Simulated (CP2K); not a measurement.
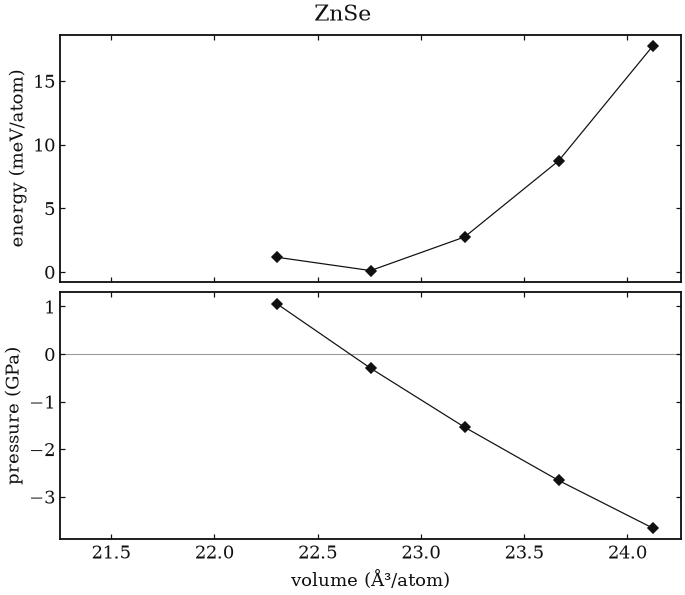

The figure shows the energy and pressure against volume for ZnSe, space group F-43m (No. 216).

Cell as given: a = 4.008 Å, b = 4.008 Å, c = 4.008 Å, α = 60.00°, β = 60.00°, γ = 60.00°; 2 atoms.

Method: DFT in Gaussian orbitals with a plane-wave density, no spin polarisation; energies at scaled volumes of the given cell, shape and fractions fixed, counted from the fit's minimum, third-order Birch-Murnaghan fit (CP2K 2026.2). Level: r2SCAN.

- k mesh: 8×8×8
- occupations: Fermi–Dirac
- smearing width: 0.01 eV
- potentials: GTH SCAN with UZH TZVP basis
- density cutoff: 9184 eV
- program settings: ngrids 4, basis sets Se TZVP-MOLOPT-SCAN-GTH-q6, basis sets Zn TZVP-MOLOPT-SCAN-GTH-q12, cutoff ry 675 Ry, rel cutoff ry 60 Ry

The points at volume 21.39 Å³/atom and 21.85 Å³/atom are left out of the plot. What values does the calculation give there?

| volume (Å³/atom) | energy (meV/atom) | pressure (GPa) |
| --- | --- | --- |
| 21.39 | 15.94 | 4.25 |
| 21.85 | 6.29 | 2.58 |

Timing: the r2SCAN equation of state behind this (2 atoms in its input) needed 19 min of wall time on one thread of Intel Xeon Platinum 8259CL (Skylake/Cascade Lake). The host was shared with other jobs.
